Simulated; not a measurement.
## Geometry relaxation of C₃H₇B

The run: geometry relaxation of C₃H₇B. Method and program: RKS PBE0-D4/def2-SVP.

The input holds or restrains some coordinates. Forces given for the steps count only the free coordinates. Figures and captions count atoms from 1; the log counts them from 0 in places.

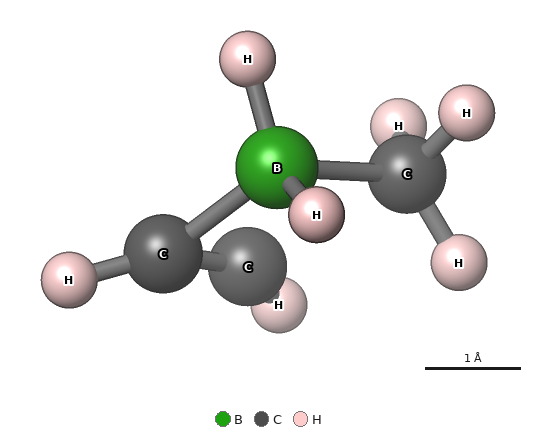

Fig. 1: The starting structure (ball-and-stick view, seen at a tilt). Bond lengths as drawn: B–C 1.63 to 1.78 Å, B–H 1.18 Å, C–C 1.26 Å and C–H 1.06 to 1.09 Å.

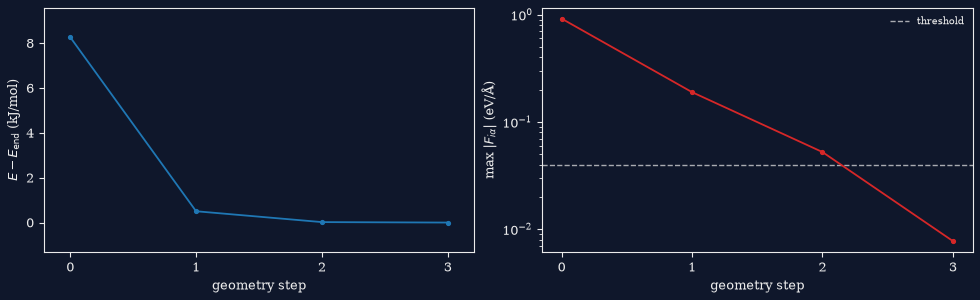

Fig. 2: Progress of the restrained relaxation, step by step (the first geometry is step 0 here and step 1 in the log).

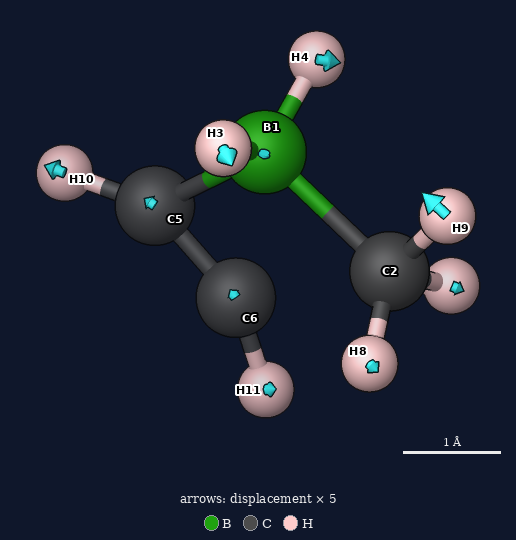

Fig. 3: The starting structure with the displacements as teal arrows, magnified 5 times (ball-and-stick view, seen at a tilt). The two geometries are laid on each other by the best rigid fit. H9 moves most after the best rigid fit: 0.076 Å. Largest moves by element: H 0.076 Å, C 0.029 Å, B 0.019 Å. Among the contacts that change: B1–H3 1.183 → 1.217 Å, C5–H10 1.062 → 1.083 Å, C2–H7 1.087 → 1.098 Å, C5–C6 1.265 → 1.270 Å. Among the angles that change: B1–C2–H9 93.5° → 89.4°, C2–B1–H3 104.3° → 102.1°. After 3 geometry steps the energy has fallen by 8.27 kJ/mol. The largest force component goes from 0.92 to 0.0077 eV/Å. (Atoms are counted from 1 in the order of the input.)

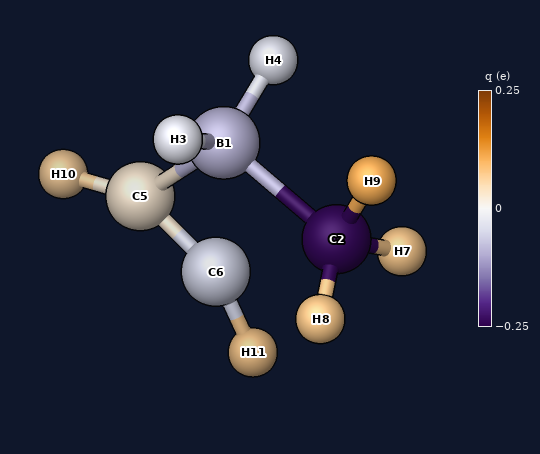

Fig. 4: Mulliken charges, as the colour of each atom (ball-and-stick view, seen at a tilt; atoms are numbered from 1 in the order of the input). By element: B −0.09, C −0.24 to +0.03 and H −0.03 to +0.11 e.

These pictures come from the run below.

**Input**
```yaml
crystal:
  periodic: [false, false, false]
  atoms:
    - {symbol: B, position_ang: [-0.034900, -0.378200, -0.853200]}
    - {symbol: C, position_ang: [0.336700, -0.744300, 0.850100]}
    - {symbol: H, position_ang: [0.988800, -0.551300, -1.419300]}
    - {symbol: H, position_ang: [-0.956300, -1.074700, -1.107000]}
    - {symbol: C, position_ang: [-0.468600, 1.191400, -0.922800]}
    - {symbol: C, position_ang: [-0.237200, 1.070300, 0.314700]}
    - {symbol: H, position_ang: [-0.474500, -0.772400, 1.572800]}
    - {symbol: H, position_ang: [1.227500, -0.314900, 1.300900]}
    - {symbol: H, position_ang: [0.583400, -1.785300, 0.642200]}
    - {symbol: H, position_ang: [-0.775200, 1.878700, -1.671600]}
    - {symbol: H, position_ang: [-0.189800, 1.480600, 1.293100]}
basis:
  gaussian: {orbitals: def2-SVP}
hamiltonian: {xc: pbe0, dispersion: d4}
relax: {f_tol: 0.04, max_steps: 150, escape_saddle: false, constraints: [{distance: [0, 4]}, {distance: [1, 5]}, {distance: [0, 1]}]}
```

Command:
```bash
dft run in.yaml --threads 4 --pin off --events-out ev --progress --plain --max-ram 9574MiB
```

**Log**
```
Functional definition: PBE0
  name "PBE0"
  cite "Adamo & Barone, J. Chem. Phys. 110, 6158 (1999) doi:10.1063/1.478522"
  cite "Perdew, Burke & Ernzerhof, Phys. Rev. Lett. 77, 3865 (1996) doi:10.1103/PhysRevLett.77.3865"
  parent pbe
  parameter a = 0.25
  parameter kappa = 0.804
  parameter beta = 0.06672455060314922
  exchange = (1 - a)*pbe_x(kappa = kappa, mu = beta*pi^2/3) + a*exact_x
  correlation = pbe_c(beta = beta)
1046 factors; integrals over basis functions are off by at most 3.6e-4 eV
mean field evaluation 1: about -3884.7755 eV, gradient 4.4e1 eV
mean field evaluation 2: about -3884.0821 eV, gradient 4.7e1 eV
mean field evaluation 4: about -3889.9513 eV, gradient 3.6e0 eV
mean field evaluation 8: about -3889.9805 eV, gradient 2.3e-2 eV
mean field -3889.98049204 eV, -142.9541463591 hartree, gradient 1.2e-5 eV, S^2 0.000000; 0 other end points of the search recorded, 0 dependent functions left out
the calculation of the forces begins
reference -3889.98051843 eV, -142.9541473289 hartree; 15, 15 occupied and 76, 76 virtual orbitals, 1046 factors
relax step   1: F+E_penalty+E_count = -3890.13396029 eV  Δ(F+E_penalty+E_count) = +0.000e0 eV  max|allowed force component| = 9.189e-1 eV/Å  Δτ_max = 0.0000 Å  (25 SCF iters, accepted)
  distance B 0 - C 4 held at 1.629903 Å   reaction = +7.9325e-1 eV/Å
  distance C 1 - C 5 held at 1.977065 Å   reaction = +1.2975e-1 eV/Å
  distance B 0 - C 1 held at 1.781389 Å   reaction = +3.3866e-1 eV/Å
these checks for a lower state are left out or cut short: starts, cluster_reference, orbital_swaps, neighbouring_geometries, increment
1046 factors; integrals over basis functions are off by at most 3.5e-4 eV
mean field evaluation 16: about -3890.0350 eV, gradient 2.9e0 eV
mean field -3890.06119936 eV, -142.9571122984 hartree, gradient 3.6e-5 eV, S^2 0.000000; 0 other end points of the search recorded, 0 dependent functions left out
the calculation of the forces begins
reference -3890.06122581 eV, -142.9571132704 hartree; 15, 15 occupied and 76, 76 virtual orbitals, 1046 factors
relax step   2: F+E_penalty+E_count = -3890.21443232 eV  Δ(F+E_penalty+E_count) = -8.047e-2 eV  max|allowed force component| = 1.895e-1 eV/Å  Δτ_max = 0.0792 Å  (25 SCF iters, accepted)
  distance B 0 - C 4 held at 1.629903 Å   reaction = +4.1230e-1 eV/Å
  distance C 1 - C 5 held at 1.977065 Å   reaction = +6.3048e-2 eV/Å
  distance B 0 - C 1 held at 1.781389 Å   reaction = -7.3932e-2 eV/Å
these checks for a lower state are left out or cut short: starts, cluster_reference, orbital_swaps, neighbouring_geometries, increment
1046 factors; integrals over basis functions are off by at most 3.5e-4 eV
mean field -3890.06630593 eV, -142.9572999612 hartree, gradient 2.9e-5 eV, S^2 0.000000; 0 other end points of the search recorded, 0 dependent functions left out
the calculation of the forces begins
reference -3890.06633241 eV, -142.9573009343 hartree; 15, 15 occupied and 76, 76 virtual orbitals, 1046 factors
relax step   3: F+E_penalty+E_count = -3890.21945035 eV  Δ(F+E_penalty+E_count) = -5.018e-3 eV  max|allowed force component| = 5.235e-2 eV/Å  Δτ_max = 0.0134 Å  (26 SCF iters, accepted)
  distance B 0 - C 4 held at 1.629903 Å   reaction = +2.6055e-1 eV/Å
  distance C 1 - C 5 held at 1.977065 Å   reaction = +6.3198e-2 eV/Å
  distance B 0 - C 1 held at 1.781389 Å   reaction = -1.5824e-1 eV/Å
these checks for a lower state are left out or cut short: starts, cluster_reference, orbital_swaps, neighbouring_geometries, increment
1046 factors; integrals over basis functions are off by at most 3.5e-4 eV
mean field -3890.06653934 eV, -142.9573085390 hartree, gradient 2.2e-5 eV, S^2 0.000000; 0 other end points of the search recorded, 0 dependent functions left out
the calculation of the forces begins
reference -3890.06656582 eV, -142.9573095121 hartree; 15, 15 occupied and 76, 76 virtual orbitals, 1046 factors
relax step   4: F+E_penalty+E_count = -3890.21966152 eV  Δ(F+E_penalty+E_count) = -2.112e-4 eV  max|allowed force component| = 7.738e-3 eV/Å  Δτ_max = 0.0039 Å  (22 SCF iters, accepted)
  distance B 0 - C 4 held at 1.629903 Å   reaction = +2.3719e-1 eV/Å
  distance C 1 - C 5 held at 1.977065 Å   reaction = +7.1465e-2 eV/Å
  distance B 0 - C 1 held at 1.781389 Å   reaction = -1.6103e-1 eV/Å
1046 factors; integrals over basis functions are off by at most 3.5e-4 eV
mean field evaluation 32: about -3890.0700 eV, gradient 3.2e-2 eV
mean field -3890.06653934 eV, -142.9573085390 hartree, gradient 2.2e-5 eV, S^2 0.000000; 1 other end points of the search recorded, 0 dependent functions left out
the calculation of the forces begins
reference -3890.06656582 eV, -142.9573095121 hartree; 15, 15 occupied and 76, 76 virtual orbitals, 1046 factors
Total energy: -3890.21968800 eV, -142.9629366482 hartree
Atom 0 at    -0.037588    -0.362746    -0.842033 Å, force    -0.097307     0.265545    -0.161528 eV/Å
Atom 1 at     0.335630    -0.734492     0.859689 Å, force     0.014447     0.028701     0.139273 eV/Å
Atom 2 at     1.032145    -0.560910    -1.387219 Å, force    -0.005220    -0.000166     0.001231 eV/Å
Atom 3 at    -0.978334    -1.101900    -1.064456 Å, force     0.004838     0.002337    -0.000142 eV/Å
Atom 4 at    -0.476107     1.203469    -0.948134 Å, force     0.062739    -0.224925     0.013461 eV/Å
Atom 5 at    -0.240870     1.069691     0.292805 Å, force     0.022314    -0.071488     0.015808 eV/Å
Atom 6 at    -0.475034    -0.787058     1.599122 Å, force     0.002005     0.002205    -0.004366 eV/Å
Atom 7 at     1.243147    -0.324607     1.323491 Å, force    -0.004080     0.000714    -0.003669 eV/Å
Atom 8 at     0.567460    -1.768203     0.570274 Å, force    -0.000384     0.000965    -0.000040 eV/Å
Atom 9 at    -0.788142     1.910072    -1.707644 Å, force     0.001627    -0.001921     0.007393 eV/Å
Atom 10 at    -0.182407     1.456585     1.304005 Å, force    -0.000979    -0.001967    -0.007422 eV/Å
Dipole moment:    -0.019170     0.303979     0.389827 e Å
```

**Trajectory as extended XYZ (Å, eV, eV/Å), 4 frames, from step=1 to step=4**
```
11
Properties=species:S:1:pos:R:3:forces:R:3 step=1 energy=-3890.13396
B    -0.0349   -0.3782   -0.8532   -0.1421   0.8719   0.5795
C     0.3367   -0.7443    0.8501   -0.0852   0.2560  -0.0985
H     0.9888   -0.5513   -1.4193    0.7822  -0.1112  -0.2717
H    -0.9563   -1.0747   -1.1070   -0.6663  -0.5007  -0.0385
C    -0.4686    1.1914   -0.9228    0.1846  -0.6002   0.1650
C    -0.2372    1.0703    0.3147   -0.0249  -0.4268  -0.8838
H    -0.4745   -0.7724    1.5728   -0.2705  -0.0285   0.3453
H     1.2275   -0.3149    1.3009    0.3366   0.1361   0.2468
H     0.5834   -1.7853    0.6422    0.0246  -0.2926  -0.3382
H    -0.7752    1.8787   -1.6716   -0.2505   0.5739  -0.6085
H    -0.1898    1.4806    1.2931    0.1116   0.1221   0.9026
11
Properties=species:S:1:pos:R:3:forces:R:3 step=2 energy=-3890.21443
B    -0.0375   -0.3661   -0.8469   -0.1312   0.5150   0.0484
C     0.3343   -0.7317    0.8565    0.0446  -0.0902   0.1342
H     1.0263   -0.5578   -1.3843    0.1741  -0.0437  -0.1060
H    -0.9742   -1.0962   -1.0630   -0.1521  -0.1315  -0.0533
C    -0.4748    1.2011   -0.9434    0.0717  -0.3178  -0.0812
C    -0.2417    1.0750    0.2971    0.0565  -0.2471  -0.0748
H    -0.4705   -0.7943    1.5987   -0.0689   0.0281   0.0314
H     1.2424   -0.3329    1.3242    0.0532   0.0613   0.0125
H     0.5670   -1.7677    0.5667   -0.0198   0.0730   0.0014
H    -0.7848    1.8988   -1.7054   -0.0519   0.1335  -0.0995
H    -0.1867    1.4717    1.2996    0.0237   0.0193   0.1868
11
Properties=species:S:1:pos:R:3:forces:R:3 step=3 energy=-3890.21945
B    -0.0374   -0.3640   -0.8432   -0.1047   0.3090  -0.1319
C     0.3354   -0.7344    0.8589    0.0207   0.0198   0.1607
H     1.0323   -0.5597   -1.3879    0.0051  -0.0099  -0.0064
H    -0.9791   -1.1010   -1.0648   -0.0013  -0.0113  -0.0059
C    -0.4756    1.2025   -0.9470    0.0650  -0.2271   0.0303
C    -0.2408    1.0708    0.2948    0.0193  -0.0893  -0.0343
H    -0.4751   -0.7877    1.5989    0.0075   0.0028  -0.0104
H     1.2433   -0.3253    1.3234   -0.0103  -0.0019  -0.0073
H     0.5676   -1.7689    0.5700   -0.0054   0.0205   0.0016
H    -0.7877    1.9074   -1.7083    0.0022   0.0029   0.0157
H    -0.1830    1.4602    1.3053    0.0018  -0.0154  -0.0122
11
Properties=species:S:1:pos:R:3:forces:R:3 step=4 energy=-3890.21966
B    -0.0376   -0.3627   -0.8420   -0.0973   0.2655  -0.1615
C     0.3356   -0.7345    0.8597    0.0144   0.0287   0.1393
H     1.0321   -0.5609   -1.3872   -0.0052  -0.0002   0.0012
H    -0.9783   -1.1019   -1.0645    0.0048   0.0023  -0.0001
C    -0.4761    1.2035   -0.9481    0.0627  -0.2249   0.0135
C    -0.2409    1.0697    0.2928    0.0223  -0.0715   0.0158
H    -0.4750   -0.7871    1.5991    0.0020   0.0022  -0.0044
H     1.2431   -0.3246    1.3235   -0.0041   0.0007  -0.0037
H     0.5675   -1.7682    0.5703   -0.0004   0.0010   0.0000
H    -0.7881    1.9101   -1.7076    0.0016  -0.0019   0.0074
H    -0.1824    1.4566    1.3040   -0.0010  -0.0020  -0.0074
```

**Results in brief**

| quantity | value |
| --- | --- |
| outcome | converged under the restraints of the input |
| total energy | −3890.2197 eV |
| mean-field energy | −3890.0666 eV |
| dispersion energy | −0.1531 eV |
| SCF solution under orbital rotations | stable |
| largest force (length of the vector) at the end, held atoms and coordinates included | 0.326 eV/Å |
| dipole moment | 2.38 D |
| hardware | 4 threads of AMD EPYC, 31 GiB of memory available, shared host |
| wall time | 6 s (CPU time 20 s) |
| peak memory | 0.18 GiB |
